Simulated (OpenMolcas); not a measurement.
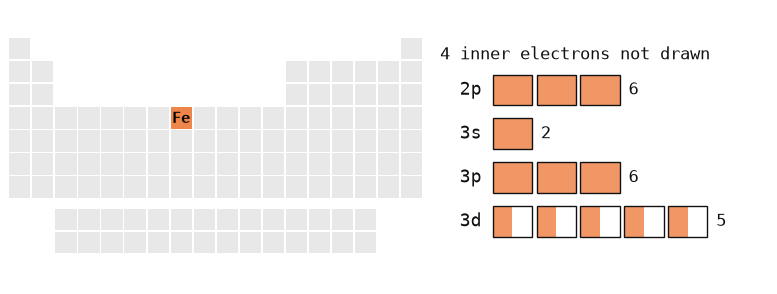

Left, the place of iron in the periodic table; right, the outer shells of the leading configuration of the lowest level: a box for each of the 2l + 1 orbitals, shaded by the share of the shell that is filled, with the electron count at the right.

## Fe³⁺: multiconfigurational calculation (part 1 of 2)

- system: Fe³⁺, among 6 point charges of −2 e at 1.77 Å, octahedron (Oh), whose field is part of the energies.
- method: state-averaged CASSCF, active space 5 electrons in the shell 3d, basis ANO-RCC-VDZP, DKH2 scalar Hamiltonian, spin-orbit coupling by RASSI with atomic mean-field integrals (OpenMolcas)

## The input
```
&GATEWAY
Coord
1

Fe 0.0 0.0 0.0
Basis=ANO-RCC-VDZP
Group=XYZ
NoMove
AngMom=0.0 0.0 0.0
AMFI
XField
3 Angstrom 0
1.770000 0.000000 0.000000 -2.000000
0.000000 1.770000 0.000000 -2.000000
0.000000 0.000000 1.770000 -2.000000
&SEWARD
&RASSCF
FileOrb=start.orb
Symmetry=1
Spin=6
nActEl=5 0 0
Inactive=3 6
Ras2=5 0
CIRoot=1 1 1
SDav=1
CIMx=300
Iter=120 100
PrWF=0.3
OrbListing=Nothing
MaxOrb=0
>>> COPY $Project.JobIph JOB001
&RASSCF
FileOrb=start.orb
Symmetry=1
Spin=4
nActEl=5 0 0
Inactive=3 6
Ras2=5 0
CIRoot=24 24 1
SDav=24
CIMx=300
Iter=120 100
PrWF=0.3
OrbListing=Nothing
MaxOrb=0
>>> COPY $Project.JobIph JOB002
&RASSCF
FileOrb=start.orb
Symmetry=1
Spin=2
nActEl=5 0 0
Inactive=3 6
Ras2=5 0
CIRoot=75 75 1
SDav=75
CIMx=300
Iter=120 100
PrWF=0.3
OrbListing=Nothing
MaxOrb=0
>>> COPY $Project.JobIph JOB003
&RASSI
NrOfJobIphs=3 1 24 75
1
1 2 3 4 5 6 7 8 9 10 11 12 13 14 15 16 17 18 19 20 21 22 23 24
1 2 3 4 5 6 7 8 9 10 11 12 13 14 15 16 17 18 19 20 21 22 23 24 25 26 27
28 29 30 31 32 33 34 35 36 37 38 39 40 41 42 43 44 45 46 47 48 49 50 51
52 53 54 55 56 57 58 59 60 61 62 63 64 65 66 67 68 69 70 71 72 73 74 75
IphNames
JOB001
JOB002
JOB003
EJob
SpinOrbit
DIPRint=1.0
SOCoupling=1000.0
Subsets=2
Property=9
'ANGMOM' 1 'ANGMOM' 2 'ANGMOM' 3 'MLTPL  1' 1 'MLTPL  1' 2 'MLTPL  1' 3
'AMFI' 1 'AMFI' 2 'AMFI' 3
SOProperty=3
'ANGMOM' 1 'ANGMOM' 2 'ANGMOM' 3
```

The file start.orb holds starting orbitals from an earlier step. A driver script formed the levels outside the program, from RASSI's spin-orbit matrix and the active-space energies, averaged over the components of each term or state.

Run as:
```bash
OMP_NUM_THREADS=1 MOLCAS_MEM=1689 MOLCAS_PROJECT=a pymolcas a.inp > a.log  # once for each step of the input, in one work folder
```

## The program's output (extracts)
```
--- SEWARD ---
Basis set label: FE.ANO-RCC...5S4P2D1F.

      Electronic valence basis set:
      ------------------
      Associated Effective Charge  26.000000 au
      Associated Actual Charge     26.000000 au
      Nuclear Model: Point charge

      Shell  nPrim  nBasis  Cartesian Spherical Contaminant
         s      21       5        X
         p      15       4        X
         d      10       2                 X
         f       6       1                 X
                  Relativistic Douglas-Kroll-Hess integrals:
                    - DKH order of Hamiltonian: 2
                    - DKH order of Properties : 0
                  Atomic mean-field integrals
--- RASSCF ---
Wave function specifications:
      -----------------------------

      Number of closed shell electrons          18
      Number of electrons in active shells       5
      Max number of holes in RAS1 space          0
      Max nr of electrons in RAS3 space          0
      Number of inactive orbitals                9
      Number of active orbitals                  5
      Number of secondary orbitals              20
      Spin quantum number                      2.5
      State symmetry                             1
Orbital specifications:
      -----------------------

      Symmetry species                           1   2
                                                ag  au
      Frozen orbitals                            0   0
      Inactive orbitals                          3   6
      Active orbitals                            5   0
      RAS1 orbitals                              0   0
      RAS2 orbitals                              5   0
      RAS3 orbitals                              0   0
      Secondary orbitals                         7  13
      Deleted orbitals                           0   0
      Number of basis functions                 15  19
      Number of CSFs                             1
      Number of root(s) required                 1
      Iter CI   SX   CI       RASSCF       Energy    max ROT     max BLB   max BLB  Level Ln srch  Step   QN
          iter iter root      energy       change     param      element    value   shift minimum  type update
 Nr of preliminary CI iterations:   1
      Total energies have been shifted. Add                -1000.00 au
        1   1    6    1  -279.98051444    0.00E+00  -1.68E-01*   6  13 1  3.85E-01*  0.45   0.00    SX    NO
        2   1    5    1  -280.23181907   -2.51E-01*  2.00E-02    6  12 2  2.11E-01*  0.76   0.00    SX    NO
        3   1    5    1  -280.24663724   -1.48E-02*  1.18E-02    6  13 1  2.47E-02*  0.69   0.00    SX    NO
        4   1    5    1  -280.24752703   -8.90E-04*  1.16E-03    5  11 2  1.31E-02*  0.71   0.00    SX    NO
        5   1    4    1  -280.24759547   -6.84E-05*  1.12E-03    6  13 1  2.04E-03*  0.70   1.07    QN   YES
        6   1    4    1  -280.24760175   -6.28E-06* -1.52E-04    6  13 1  2.61E-04*  0.71   1.12    QN   YES
        7   1    4    1  -280.24760184   -8.93E-08* -1.18E-05    4  10 2 -3.17E-05   0.71   1.05    QN   YES
        8   1    3    1  -280.24760184   -1.89E-09   6.87E-06    7  14 1 -8.91E-06   0.71   1.43    QN   YES
      Convergence after  8 iterations
        9   1    3    1  -280.24760185   -2.36E-10   6.87E-06    6   9 2  1.45E-06   0.71   1.43    QN   YES
      Natural orbitals and occupation numbers for root  1
      sym 1:   1.000000   1.000000   1.000000   1.000000   1.000000
::    RASSCF root number  1 Total energy:  -1280.24760185
--- RASSCF ---
Wave function specifications:
      -----------------------------

      Number of closed shell electrons          18
      Number of electrons in active shells       5
      Max number of holes in RAS1 space          0
      Max nr of electrons in RAS3 space          0
      Number of inactive orbitals                9
      Number of active orbitals                  5
      Number of secondary orbitals              20
      Spin quantum number                      1.5
      State symmetry                             1
Orbital specifications:
      -----------------------

      Symmetry species                           1   2
                                                ag  au
      Frozen orbitals                            0   0
      Inactive orbitals                          3   6
      Active orbitals                            5   0
      RAS1 orbitals                              0   0
      RAS2 orbitals                              5   0
      RAS3 orbitals                              0   0
      Secondary orbitals                         7  13
      Deleted orbitals                           0   0
      Number of basis functions                 15  19
      Number of CSFs                            24
      Number of root(s) required                24
      Iter CI   SX   CI       RASSCF       Energy    max ROT     max BLB   max BLB  Level Ln srch  Step   QN
          iter iter root      energy       change     param      element    value   shift minimum  type update
 Nr of preliminary CI iterations:   1
      Total energies have been shifted. Add                -1000.00 au
        1   1    3    0  -280.03161110    0.00E+00   1.27E-02    8  15 1 -2.38E-02*  0.70   0.00    SX    NO
        2   1    5    0  -280.03308733   -1.48E-03* -1.57E-03    6  10 2 -1.77E-02*  0.68   0.00    SX    NO
        3   1    4    0  -280.03320769   -1.20E-04* -1.05E-03    7  14 1 -1.92E-03*  0.68   0.00    SX    NO
        4   1    4    0  -280.03321874   -1.11E-05*  1.47E-04    6  10 2 -1.42E-03*  0.68   0.00    SX    NO
        5   1    4    0  -280.03321983   -1.09E-06*  1.48E-04    6  10 2 -2.12E-04*  0.68   1.32    QN   YES
        6   1    3    0  -280.03321996   -1.28E-07* -1.28E-05    6  13 1  2.81E-05   0.68   0.96    QN   YES
        7   1    3    0  -280.03321996   -9.65E-10   3.47E-06    6  13 1  5.29E-06   0.68   1.13    QN   YES
      Convergence after  7 iterations
        8   1    3    0  -280.03321996   -6.30E-11   3.47E-06    6  10 2  1.15E-06   0.68   1.13    QN   YES
      Natural orbitals and occupation numbers for root  1
      sym 1:   1.643483   1.020999   0.336630   1.202925   0.795963
      Natural orbitals and occupation numbers for root  2
      sym 1:   1.019253   1.208897   0.341744   1.639292   0.790815
      Natural orbitals and occupation numbers for root  3
      sym 1:   1.838067   1.008354   0.982393   1.009871   0.161315
::    RASSCF root number  1 Total energy:  -1280.09397607
::    RASSCF root number  2 Total energy:  -1280.09397607
::    RASSCF root number  3 Total energy:  -1280.09397607
::    RASSCF root number  4 Total energy:  -1280.08214581
::    RASSCF root number  5 Total energy:  -1280.08214581
::    RASSCF root number  6 Total energy:  -1280.08214581
::    RASSCF root number  7 Total energy:  -1280.07853690
::    RASSCF root number  8 Total energy:  -1280.07853690
::    RASSCF root number  9 Total energy:  -1280.07762882
::    RASSCF root number 10 Total energy:  -1280.04350747
::    RASSCF root number 11 Total energy:  -1280.04350747
::    RASSCF root number 12 Total energy:  -1280.04350747
::    RASSCF root number 13 Total energy:  -1280.03729247
::    RASSCF root number 14 Total energy:  -1280.03729247
::    RASSCF root number 15 Total energy:  -1280.03729247
::    RASSCF root number 16 Total energy:  -1280.03602613
::    RASSCF root number 17 Total energy:  -1280.03602613
::    RASSCF root number 18 Total energy:  -1279.96621694
::    RASSCF root number 19 Total energy:  -1279.96621694
::    RASSCF root number 20 Total energy:  -1279.96621694
::    RASSCF root number 21 Total energy:  -1279.95755997
::    RASSCF root number 22 Total energy:  -1279.95451597
::    RASSCF root number 23 Total energy:  -1279.95451597
::    RASSCF root number 24 Total energy:  -1279.95451597
--- RASSCF ---
Wave function specifications:
      -----------------------------

      Number of closed shell electrons          18
      Number of electrons in active shells       5
      Max number of holes in RAS1 space          0
      Max nr of electrons in RAS3 space          0
      Number of inactive orbitals                9
      Number of active orbitals                  5
      Number of secondary orbitals              20
      Spin quantum number                      0.5
      State symmetry                             1
Orbital specifications:
      -----------------------

      Symmetry species                           1   2
                                                ag  au
      Frozen orbitals                            0   0
      Inactive orbitals                          3   6
      Active orbitals                            5   0
      RAS1 orbitals                              0   0
      RAS2 orbitals                              5   0
      RAS3 orbitals                              0   0
      Secondary orbitals                         7  13
      Deleted orbitals                           0   0
      Number of basis functions                 15  19
      Number of CSFs                            75
      Number of root(s) required                75
      Iter CI   SX   CI       RASSCF       Energy    max ROT     max BLB   max BLB  Level Ln srch  Step   QN
          iter iter root      energy       change     param      element    value   shift minimum  type update
 Nr of preliminary CI iterations:   1
      Total energies have been shifted. Add                -1000.00 au
        1   1    3    0  -279.90555931    0.00E+00  -7.60E-03    8  15 1 -1.44E-02*  0.67   0.00    SX    NO
        2   1    5    0  -279.90609436   -5.35E-04*  9.68E-04    6  10 2 -1.09E-02*  0.66   0.00    SX    NO
        3   1    4    0  -279.90613841   -4.40E-05* -6.26E-04    7  14 1 -1.15E-03*  0.66   0.00    SX    NO
        4   1    4    0  -279.90614237   -3.95E-06* -7.72E-05    6  10 2 -8.80E-04*  0.66   0.00    SX    NO
        5   1    3    0  -279.90614274   -3.75E-07* -7.93E-05    7  14 1 -1.08E-04*  0.66   1.25    QN   YES
        6   1    3    0  -279.90614278   -4.15E-08* -5.58E-06    8  15 1  1.21E-05   0.66   0.97    QN   YES
        7   1    3    0  -279.90614278   -1.77E-10   1.70E-06    8  15 1  2.53E-06   0.66   1.21    QN   YES
      Convergence after  7 iterations
        8   1    3    0  -279.90614278   -1.50E-11   1.70E-06    7  14 1 -4.66E-07   0.66   1.21    QN   YES
      Natural orbitals and occupation numbers for root  1
      sym 1:   1.008837   1.782707   0.221028   1.790723   0.196704
      Natural orbitals and occupation numbers for root  2
      sym 1:   1.762453   0.231122   1.783310   1.026465   0.196650
      Natural orbitals and occupation numbers for root  3
      sym 1:   1.756377   1.049319   0.175618   1.749545   0.269141
::    RASSCF root number  1 Total energy:  -1280.02964776
::    RASSCF root number  2 Total energy:  -1280.02964776
::    RASSCF root number  3 Total energy:  -1280.02964776
::    RASSCF root number  4 Total energy:  -1280.02014982
::    RASSCF root number  5 Total energy:  -1280.01717939
::    RASSCF root number  6 Total energy:  -1280.01717939
::    RASSCF root number  7 Total energy:  -1280.01717939
::    RASSCF root number  8 Total energy:  -1280.01501630
::    RASSCF root number  9 Total energy:  -1280.01501630
::    RASSCF root number 10 Total energy:  -1280.01501630
::    RASSCF root number 11 Total energy:  -1280.01125589
::    RASSCF root number 12 Total energy:  -1280.01125589
::    RASSCF root number 13 Total energy:  -1280.00607947
::    RASSCF root number 14 Total energy:  -1279.99025102
::    RASSCF root number 15 Total energy:  -1279.99025102
::    RASSCF root number 16 Total energy:  -1279.99025102
::    RASSCF root number 17 Total energy:  -1279.98463091
::    RASSCF root number 18 Total energy:  -1279.98463091
::    RASSCF root number 19 Total energy:  -1279.97458250
::    RASSCF root number 20 Total energy:  -1279.97458250
::    RASSCF root number 21 Total energy:  -1279.97458250
::    RASSCF root number 22 Total energy:  -1279.96356672
::    RASSCF root number 23 Total energy:  -1279.96356672
::    RASSCF root number 24 Total energy:  -1279.96356672
::    RASSCF root number 25 Total energy:  -1279.96036365
::    RASSCF root number 26 Total energy:  -1279.95536225
::    RASSCF root number 27 Total energy:  -1279.95536225
::    RASSCF root number 28 Total energy:  -1279.95536225
::    RASSCF root number 29 Total energy:  -1279.95107266
::    RASSCF root number 30 Total energy:  -1279.95107266
```

(Continued in part 2.) Outcome of the run: converged.

The OpenMolcas run behind this needed 20 s of wall time on one thread (processor not recorded).
